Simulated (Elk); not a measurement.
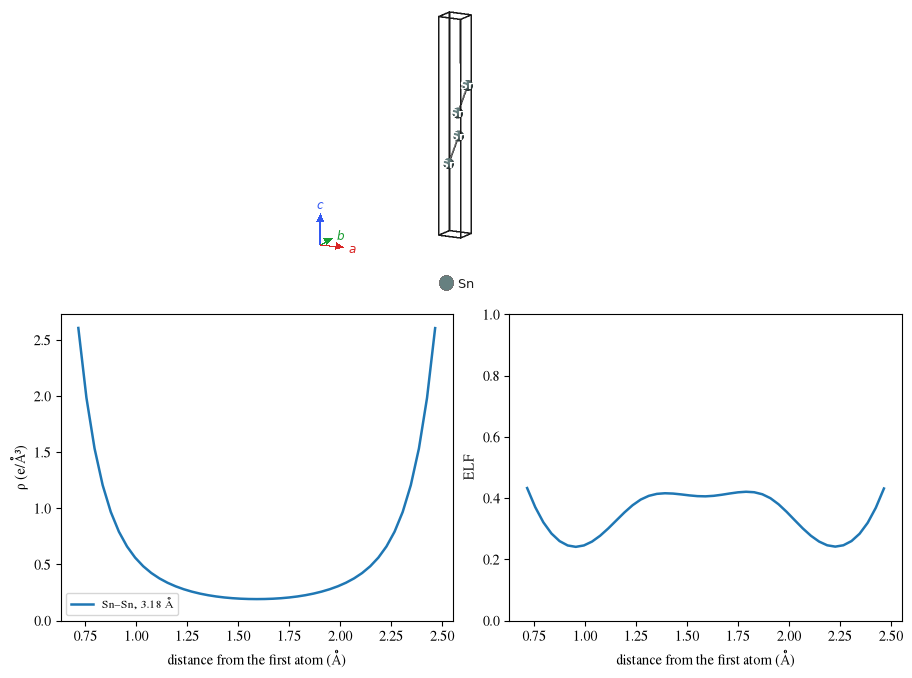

The picture shows: Sn (slab). Total electron density and electron localisation function along straight lines between neighbouring atoms. The curves leave out the atomic cores. The structure is drawn too.

The calculation used Elk, Kohn-Sham DFT of a periodic cell, PBE, APW+lo.

Q: What can be read from the curves?

A: Sn–Sn (3.18 Å): ρ is about 0.19 e/Å³ halfway; the ELF is about 0.40 at the midpoint; no shared electron pair shows on this line.

Cost: the PBE single point behind this (4 atoms in its input) took 87 s (wall time) on 8 threads of Arm Neoverse V2. Launch command: `OMP_NUM_THREADS=8 elk`. The host was shared with other jobs, which can slow a run.
